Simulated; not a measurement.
# What SrHfO3 (Pm-3m) distorts into, part 2 of 3

Aim: this structure of SrHfO3 (Pm-3m) is to be tested for unstable modes, and one is followed downhill.

DFT PBEsol, scalar-relativistic, plane waves, PAW; PAW set soft_1.

So far, highest frequency on the path or at a solved wavevector (cm⁻¹): step 2 (phonons on a q mesh) 866. Also lowest frequency on the path (cm⁻¹): step 2 -176.

## Step 4: The mode frozen in, largest atomic shift 0.45 Å

The atoms are moved along the unstable eigenvector, the largest shift by 0.45 Å, with the cell fixed.

input.yaml reads:

```yaml
crystal:
  lattice:
    - [4.1062438811, 4.1062438811, 0.0]
    - [4.1062438811, 0.0, 4.1062438811]
    - [4.1062438811, 0.0, -4.1062438811]
  atoms:
    - { symbol: Sr, position: [0.5, 0.25, 0.75] }
    - { symbol: Sr, position: [0.5, 0.75, 0.25] }
    - { symbol: Hf, position: [0.0, 0.0, 1.0] }
    - { symbol: Hf, position: [0.0, 0.5, 0.5] }
    - { symbol: O, position: [0.0, 0.7112543652, 0.7887456348] }
    - { symbol: O, position: [0.0, 0.2887456348, 0.2112543652] }
    - { symbol: O, position: [0.5, 0.2887456348, 0.2112543652] }
    - { symbol: O, position: [0.5, 0.7112543652, 0.7887456348] }
    - { symbol: O, position: [0.0774912696, 0.1725087304, 0.6725087304] }
    - { symbol: O, position: [-0.0774912696, 0.8274912696, 0.3274912696] }
kpoints:
  mp_grid: { grid: [6, 6, 6] }
hamiltonian:
  xc: pbesol
  pseudopotentials: { kind: paw, paw: { folder: soft_1 }, xc_functional: pbe }
scf:
  occupations: { method: gaussian, width: 0.02 }
output:
  forces: true
  stress: true
  eigenvalues: true
```

Command:

```console
> dft run input.yaml --threads 4 --pin off --max-ram 10240MiB --backend cpu --events-out ev --progress --plain --runs-dir out
```

Numbers of over 12 decimals in the logs are rounded to 6 here.

Output:

```text
[...]
Crystal: 10 atoms, lattice volume = 138.473 Å³
Basis set: ecut = 420 eV, 2733 PW (Γ), exchange–correlation on 80×80×80 points (8 copies of the dense FFT grid, shifted against one another)
Bands: 65, of which v1, the nominal top of the filled ones, is band 54 counted from 1 (53 counted from 0)
Symmetry: 8 space group operations
[...]
k-points: 46 of 216
[...]
k-point 0: bands = [... 50 lower, 9.8695, 9.9019, 9.9639, 9.9943, 14.0098, 14.1852, 14.2439, 14.9560, ... 5 higher]
  k-point 1: bands = [... 50 lower, 9.7176, 9.8385, 9.8786, 9.9214, 14.2976, 14.4631, 14.5090, 15.3441, ... 5 higher]
  k-point 2: bands = [... 50 lower, 9.4942, 9.7449, 9.8113, 9.8179, 14.9905, 15.0805, 15.1639, 16.1252, ... 5 higher]
  k-point 45: bands = [... 50 lower, 9.3831, 9.3843, 9.6013, 9.8751, 15.0101, 15.6924, 16.0931, 16.3311, ... 5 higher]
[key lines of the parts left out:]
SCF converged after 11 iterations
Free energy (F): -41565.912932 eV
Fermi energy:    12.036634 eV
P = ⅓ Tr σ = -3.3933 GPa (-33.933 kbar)
```

Wall time 8.3 s (4 threads of Arm Neoverse V1, shared host); peak memory 0.69 GiB.

This step gave:

* pressure: -3.393 GPa
* gap on the k-mesh: 3.946 eV
* energy from the undistorted cell: -35.17 meV/atom

The energy, extrapolated to zero smearing, is -35.17 meV/atom against the undistorted cell.

The run ends at a pressure of -3.39 GPa, with forces up to 0.36 eV/Å.

## Step 5: Energy along the mode, all amplitudes (two of the runs are shown above)

An imaginary frequency means negative curvature, so the energy should fall and then rise again as anharmonic terms take over.

Numbers from this step:

```
depth at the lowest point sampled  : 35.17 meV/atom
largest atomic shift at that point : 0.45 Å
```

Table of energy from the parent by largest atomic shift:

| largest atomic shift (Å) | energy from the parent (meV/atom) |
| --- | --- |
| 0.000 | 0 |
| 0.040 | -0.58 |
| 0.080 | -2.29 |
| 0.140 | -6.75 |
| 0.220 | -15.3 |
| 0.320 | -27.1 |
| 0.450 | -35.2 |
| 0.600 | -14.1 |

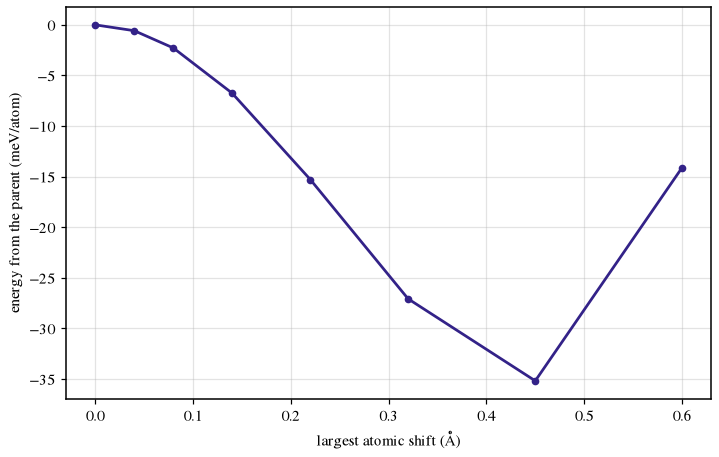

Energy from the parent, plotted against largest atomic shift.

Displacement at unit largest shift by atom:

| atom | x (Å) | y (Å) | z (Å) | size |
| --- | --- | --- | --- | --- |
| Sr1 | 0.000 | 0.000 | 0.000 | 0.000 |
| Sr2 | 0.000 | 0.000 | 0.000 | 0.000 |
| Hf3 | 0.000 | 0.000 | 0.000 | 0.000 |
| Hf4 | 0.000 | 0.000 | 0.000 | 0.000 |
| O5 | 0.000 | 0.000 | -0.707 | 0.707 |
| O6 | 0.000 | 0.000 | 0.707 | 0.707 |
| O7 | 0.000 | 0.000 | 0.707 | 0.707 |
| O8 | 0.000 | 0.000 | -0.707 | 0.707 |
| O9 | -0.707 | 0.707 | 0.000 | 1.000 |
| O10 | 0.707 | -0.707 | 0.000 | 1.000 |

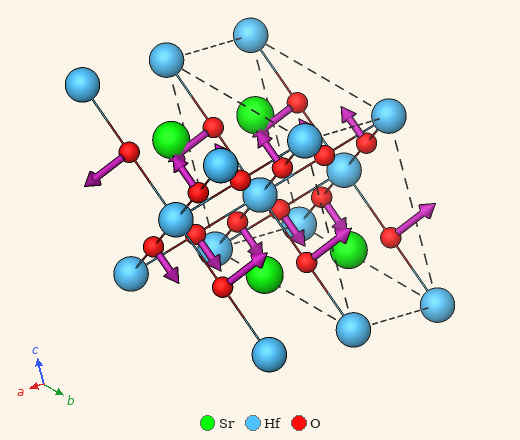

Displacement at unit largest shift as arrows, the longest 1.000 Å. 2×1×1 cells are drawn. Some periodic images of atoms are drawn too.

The lowest of the steps tried is at 0.45 Å, 35.2 meV/atom below the parent; the bottom of the well need not coincide with a step.

## Step 6: Relaxing from the distorted cell

Starting from the lowest point found, all atoms and the cell are let go, so that strain and other modes of the same symmetry can join in.

Edit input.yaml of step 4 so:

```diff
@@ -22,3 +22,3 @@
 scf:
-  occupations: { method: gaussian, width: 0.02 }
+  occupations: { method: fixed }
 output:
@@ -27 +27,10 @@
   eigenvalues: true
+  write_density: true
+  write_potential: true
+  elf: true
+  volumetric_format: npy
+relax:
+  adjacent_minimum: "off"
+  f_tol: 0.002
+  max_steps: 120
+  cell: { stress_tol: 0.03 }
```

Output:

```text
[...]
Crystal: 10 atoms, lattice volume = 138.473 Å³
Basis set: ecut = 420 eV, 2733 PW (Γ), exchange–correlation on 80×80×80 points (8 copies of the dense FFT grid, shifted against one another)
Bands: 65, of which v1, the nominal top of the filled ones, is band 54 counted from 1 (53 counted from 0)
Symmetry: 8 space group operations
[...]
k-points: 46 of 216
[...]
SCF iter   1: F=—  HF=-41568.332162 eV  |F-HF|=—  |Δ(HF+E_count)|=         —  Δρ=9.23e-2  dr2=9.41e0  ethr=3.10e-3  ⟨swp⟩=5.2  Hψ=10274  notcnv=0  defer=357
[...]
SCF iter  11: F=-41565.912932 eV  HF=-41565.912932 eV  |F-HF|=7.49e-9  |Δ(HF+E_count)|=   2.30e-8  Δρ=3.02e-6  dr2=1.16e-8  ethr=9.26e-11  ⟨swp⟩=22.1  Hψ=28914  notcnv=0
SCF 1 converged in 11 iterations: F = -41565.912932 eV  dr2 = 1.16e-8
[...]
relax step   1: F+E_penalty+E_count = -41565.91293228 eV  Δ(F+E_penalty+E_count) = +0.000e0 eV  max|allowed force component| = 2.518e-1 eV/Å  Δτ_max = 0.0000 Å  P = -3.393 GPa  Ω = 138.473 Å³  (11 SCF iters, dr2 threshold 1.00e-7 eV, accepted)
Crystal: 10 atoms, lattice volume = 133.700 Å³
Basis set: ecut = 420 eV, 2669 PW (Γ), exchange–correlation on 80×80×80 points (8 copies of the dense FFT grid, shifted against one another)
[...]
iter 1 solved again at ethr=1.29e-4 eV; its pass at ethr=3.10e-3 eV (dr2=1.40e-1 eV) is discarded
[...]
SCF iter   8: F=-41565.959002 eV  HF=-41565.959003 eV  |F-HF|=1.41e-7  |Δ(HF+E_count)|=   2.40e-7  Δρ=1.42e-5  dr2=2.27e-7  ethr=9.26e-10  ⟨swp⟩=20.2  Hψ=35161  notcnv=0
SCF 2 converged in 8 iterations: F = -41565.959002 eV  dr2 = 2.27e-7
relax step   2: F+E_penalty+E_count = -41565.95900249 eV  Δ(F+E_penalty+E_count) = -4.607e-2 eV  max|allowed force component| = 2.653e-1 eV/Å  Δτ_max = 0.1045 Å  P = +2.239 GPa  Ω = 133.700 Å³  energy of the carried Pulay correction = +1.138e-2 eV  (8 SCF iters, dr2 threshold 1.00e-6 eV, accepted)
Crystal: 10 atoms, lattice volume = 134.756 Å³
Basis set: ecut = 420 eV, 2685 PW (Γ), exchange–correlation on 80×80×80 points (8 copies of the dense FFT grid, shifted against one another)
[...]
SCF iter   7: F=-41565.988456 eV  HF=-41565.988456 eV  |F-HF|=5.02e-8  |Δ(HF+E_count)|=   3.41e-7  Δρ=1.12e-5  dr2=1.31e-7  ethr=9.26e-10  ⟨swp⟩=20.2  Hψ=31733  notcnv=0
SCF 3 converged in 7 iterations: F = -41565.988456 eV  dr2 = 1.31e-7
[...]
relax step   3: F+E_penalty+E_count = -41565.98845586 eV  Δ(F+E_penalty+E_count) = -2.945e-2 eV  max|allowed force component| = 8.349e-2 eV/Å  Δτ_max = 0.0589 Å  P = +0.711 GPa  Ω = 134.756 Å³  energy of the carried Pulay correction = +8.822e-3 eV  (7 SCF iters, dr2 threshold 1.00e-6 eV, accepted)
[...]
relax step   4: F+E_penalty+E_count = -41565.99233173 eV  Δ(F+E_penalty+E_count) = -3.876e-3 eV  max|allowed force component| = 2.187e-2 eV/Å  Δτ_max = 0.0136 Å  P = +0.056 GPa  Ω = 135.280 Å³  energy of the carried Pulay correction = +7.566e-3 eV  (5 SCF iters, dr2 threshold 1.00e-6 eV, accepted)
[...]
relax step   5: F+E_penalty+E_count = -41565.99259284 eV  Δ(F+E_penalty+E_count) = -2.611e-4 eV  max|allowed force component| = 1.236e-2 eV/Å  Δτ_max = 0.0081 Å  P = +0.072 GPa  Ω = 135.169 Å³  energy of the carried Pulay correction = +7.831e-3 eV  (6 SCF iters, dr2 threshold 1.02e-7 eV, rejected (line search))
[...]
relax step   6: F+E_penalty+E_count = -41565.99283440 eV  Δ(F+E_penalty+E_count) = -5.027e-4 eV  max|allowed force component| = 2.336e-3 eV/Å  Δτ_max = 0.0060 Å  P = -0.015 GPa  Ω = 135.263 Å³  energy of the carried Pulay correction = +7.607e-3 eV  (10 SCF iters, accepted)
[...]
relax step   7: F+E_penalty+E_count = -41565.99287375 eV  Δ(F+E_penalty+E_count) = -3.935e-5 eV  max|allowed force component| = 5.654e-5 eV/Å  Δτ_max = 0.0001 Å  P = -0.000 GPa  Ω = 135.251 Å³  energy of the carried Pulay correction = +7.635e-3 eV  (4 SCF iters, dr2 threshold 1.60e-8 eV, accepted)
[...]
relax step   8: F+E_penalty+E_count = -41565.98598785 eV  Δ(F+E_penalty+E_count) = +6.886e-3 eV  max|allowed force component| = 1.984e-4 eV/Å  Δτ_max = 0.0000 Å  P = -0.093 GPa  Ω = 135.251 Å³  stress off target by 1.16e-1 GPa  SCF on the basis re-selected at this cell (its energy is not comparable with the rows above)  (7 SCF iters)
[...]
relax step   9: F+E_penalty+E_count = -41565.98620066 eV  Δ(F+E_penalty+E_count) = -2.128e-4 eV  max|allowed force component| = 7.751e-5 eV/Å  Δτ_max = 0.0005 Å  P = +0.001 GPa  Ω = 135.173 Å³  energy of the carried Pulay correction = +1.886e-4 eV  (4 SCF iters, dr2 threshold 3.34e-8 eV, accepted)
[...]
SCF iter   1: F=—  HF=-41565.986010 eV  |F-HF|=—  |Δ(HF+E_count)|=         —  Δρ=6.90e-6  dr2=3.38e-8  ethr=1.05e-6  ⟨swp⟩=4.0  Hψ=18718  notcnv=0  defer=413
eigensolver tolerance schedule: the retry pair's looser diagonalisation over-reported the residual by 33651.65 of it (diagonalisation noise at an unbounded share of the residual, at the tolerance the schedule requests for it); recorded, not acted on — ethr = c·dr2/N_el stays at c = 1.0e-1
[...]
SCF iter   2: F=—  HF=-41565.986012 eV  |F-HF|=—  |Δ(HF+E_count)|=   2.10e-6  Δρ=4.43e-6  dr2=2.21e-8  ethr=3.13e-11  ⟨swp⟩=4.0  Hψ=9412  notcnv=0  defer=407
[...]
SCF iter   7: F=-41565.986012 eV  HF=-41565.986012 eV  |F-HF|=0.00e0  |Δ(HF+E_count)|=  2.18e-11  Δρ=7.23e-8  dr2=7.42e-12  ethr=1.00e-12  ⟨swp⟩=6.5  Hψ=14426  notcnv=0
SCF 10 converged in 7 iterations: F = -41565.986012 eV  dr2 = 7.42e-12
relax step  10: F+E_penalty+E_count = -41565.98601243 eV  Δ(F+E_penalty+E_count) = +1.882e-4 eV  max|allowed force component| = 8.084e-5 eV/Å  Δτ_max = 0.0000 Å  P = +0.000 GPa  Ω = 135.173 Å³  stress off target by 1.62e-3 GPa  SCF on the basis re-selected at this cell (its energy is not comparable with the rows above)  (7 SCF iters)
[...]
SCF converged after 7 iterations
Free energy (F): -41565.986012 eV
[...]
Internal energy: -41565.986012 eV  (E = F + TS)
E sigma→0 (E₀):  -41565.986012 eV
Fermi energy:    10.329222 eV
[...]
--- Forces (eV/Å), atoms counted from 1 ---
  atom   1  Sr    -0.00007239     0.00007239     0.00000000
  atom   2  Sr     0.00007239    -0.00007239     0.00000000
  atom   3  Hf    -0.00000000     0.00000000     0.00000000
  atom   4  Hf    -0.00000000     0.00000000     0.00000000
  atom   5  O      0.00000000     0.00000000    -0.00008084
  atom   6  O      0.00000000    -0.00000000     0.00008084
  atom   7  O      0.00000000    -0.00000000     0.00008084
  atom   8  O      0.00000000     0.00000000    -0.00008084
  atom   9  O     -0.00002457     0.00002457    -0.00000000
  atom  10  O      0.00002457    -0.00002457     0.00000000
  max |Σ_I F_I| component: 0.00e0 eV/Å
--- Stress (GPa, compression-positive) ---
        0.000711       0.000912       0.000000
        0.000912       0.000711       0.000000
        0.000000       0.000000      -0.001010
  P = ⅓ Tr σ = 0.0001 GPa (0.001 kbar)
--- Band table (eV; the first three rows and the last of 46) ---
  k-point 0: bands = [... 50 lower, 10.1432, 10.1691, 10.2731, 10.3292, 14.3311, 14.5991, 14.7106, 15.4491, ... 7 higher]
  k-point 1: bands = [... 50 lower, 10.0532, 10.1323, 10.1750, 10.1969, 14.6169, 14.8848, 14.9668, 15.8189, ... 7 higher]
  k-point 2: bands = [... 50 lower, 9.8430, 9.9848, 10.1280, 10.1617, 15.3179, 15.5227, 15.6011, 16.5354, ... 7 higher]
  k-point 45: bands = [... 50 lower, 9.7112, 9.7146, 9.9422, 10.1871, 15.4280, 16.0605, 16.4074, 16.7157, ... 7 higher]
--- Relaxed structure (8 steps of the walk, 7 accepted, 2 SCFs on fresh bases) ---
  F+E_penalty+E_count = -41565.98601243 eV   max|allowed force component| = 8.084e-5 eV/Å   (the final SCF, on the basis selected at the relaxed cell)
  cell:  # Å, volume = 135.1725 Å³
    - [4.078946, 4.078946, 0.0]
    - [4.085163, -0.00621695, 4.049866]
    - [4.085163, -0.00621695, -4.049866]
  atoms:
    - { symbol: Sr, position: [0.489652, 0.260348, 0.760348] }
    - { symbol: Sr, position: [0.510348, 0.739652, 0.239652] }
    - { symbol: Hf, position: [4.336808689942018e-19, 0.0, 1.0] }
    - { symbol: Hf, position: [4.336808689942018e-19, 0.5, 0.5] }
    - { symbol: O, position: [4.336808689942018e-19, 0.705701, 0.794299] }
    - { symbol: O, position: [2.168404344971009e-19, 0.294299, 0.205701] }
    - { symbol: O, position: [0.500000, 0.294299, 0.205701] }
    - { symbol: O, position: [0.500000, 0.705701, 0.794299] }
    - { symbol: O, position: [0.080860, 0.169140, 0.669140] }
    - { symbol: O, position: [-0.080860, 0.830860, 0.330860] }
```

It took 83 s on 4 threads; peak memory 0.72 GiB.

The steps of the relaxation:

| step | energy less that of the first step (eV) | largest force component (eV/Å) | pressure (GPa) | volume (Å³) |
| --- | --- | --- | --- | --- |
| 1 | 0.0000 | 0.2518 | -3.39 | 138.47 |
| 2 | -0.0461 | 0.2653 | 2.24 | 133.70 |
| 3 | -0.0755 | 0.0835 | 0.71 | 134.76 |
| 4 | -0.0794 | 0.0219 | 0.06 | 135.28 |
| 5 | -0.0797 | 0.0124 | 0.07 | 135.17 |
| 6 | -0.0799 | 0.0023 | -0.01 | 135.26 |
| 7 | -0.0799 | 0.0001 | 0.00 | 135.25 |
| 8* | -0.0731 | 0.0002 | -0.09 | 135.25 |
| 9 | -0.0733 | 0.0001 | 0.00 | 135.17 |
| 10* | -0.0731 | 0.0001 | 0.00 | 135.17 |

Relaxation steps marked * repeat the geometry before them on a plane-wave basis chosen anew for their cell, so energy and pressure can jump there. Relaxation step 5 was tried and not accepted.

The run keeps the 8 symmetry operations that it works with, so distortions that break them were not tested.

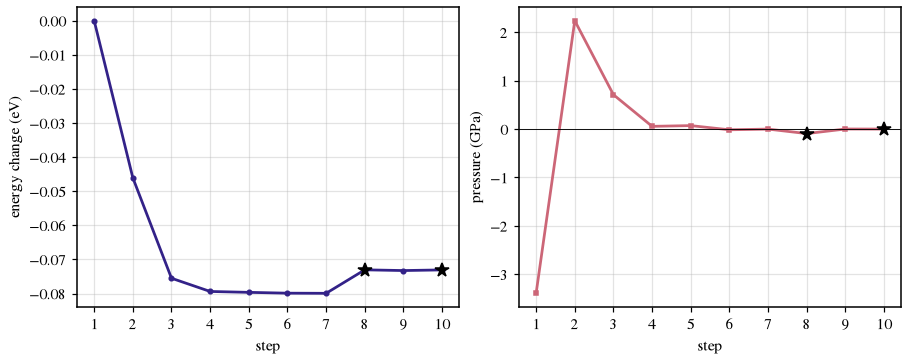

Energy and pressure along the relaxation. Stars mark steps on a basis chosen anew.

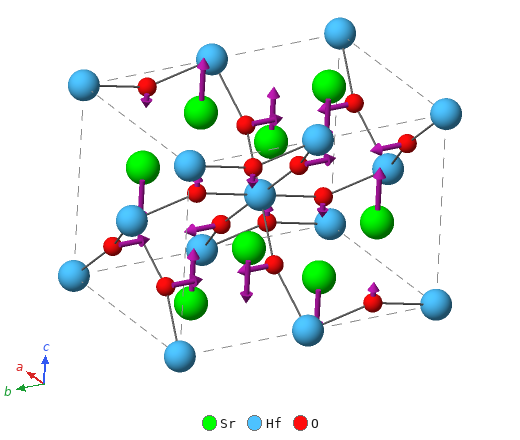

Displacements in the relaxation, exaggerated, measured against the changing cell; the longest in the cell stands for 0.06 Å. Some periodic images of atoms are drawn too.

| conventional cell, symmetrised | before | after | change |
| --- | --- | --- | --- |
| a (Å) | 5.807 | 5.769 | -0.7 % |
| b (Å) | 8.212 | 8.100 | -1.4 % |
| c (Å) | 5.807 | 5.786 | -0.4 % |
| volume (Å³/atom) | 13.85 | 13.52 | -2.4 % |

The atoms that moved most (Å, as changes of fractional coordinates times the final cell):

| atom | dx | dy | dz | length |
| --- | --- | --- | --- | --- |
| Sr2 | -0.042 | 0.042 | 0.000 | 0.060 |
| Sr1 | 0.042 | -0.042 | 0.000 | 0.060 |
| O8 | 0.000 | 0.000 | -0.045 | 0.045 |
| O5 | 0.000 | 0.000 | -0.045 | 0.045 |
| O6 | 0.000 | 0.000 | 0.045 | 0.045 |
| O7 | 0.000 | 0.000 | 0.045 | 0.045 |
| O10 | 0.014 | -0.014 | 0.000 | 0.019 |
| O9 | -0.014 | 0.014 | 0.000 | 0.019 |

The relaxed structure:

```cif
data_structure
_symmetry_space_group_name_H-M 'P 1'
_symmetry_Int_Tables_number 1
_cell_length_a 5.7685
_cell_length_b 5.7524
_cell_length_c 5.7524
_cell_angle_alpha 89.503
_cell_angle_beta 59.907
_cell_angle_gamma 59.907
_cell_volume 135.17
loop_
_atom_site_label
_atom_site_type_symbol
_atom_site_fract_x
_atom_site_fract_y
_atom_site_fract_z
_atom_site_occupancy
Sr1 Sr 0.48965 0.26035 0.76035 1
Sr2 Sr 0.51035 0.73965 0.23965 1
Hf3 Hf 0.00000 0.00000 0.00000 1
Hf4 Hf 0.00000 0.50000 0.50000 1
O5 O 0.00000 0.70570 0.79430 1
O6 O 0.00000 0.29430 0.20570 1
O7 O 0.50000 0.29430 0.20570 1
O8 O 0.50000 0.70570 0.79430 1
O9 O 0.08086 0.16914 0.66914 1
O10 O 0.91914 0.83086 0.33086 1
```

This step gave:

```
pressure          : 1.37e-4 GPa
gap on the k-mesh : 4.002 eV
volume per atom   : 13.52 Å³
```

(Part 2 of 3 ends here.)

[Logs are printed without paths, hosts, clocks, repeated set-up lines and the standing remarks that a program may print on its own settings, such as how far it seeks lower states.]

[Hosts, paths, dates, database ids (printed as entryN), source tags and the programs' standing remarks are cut or masked in the printed files.]
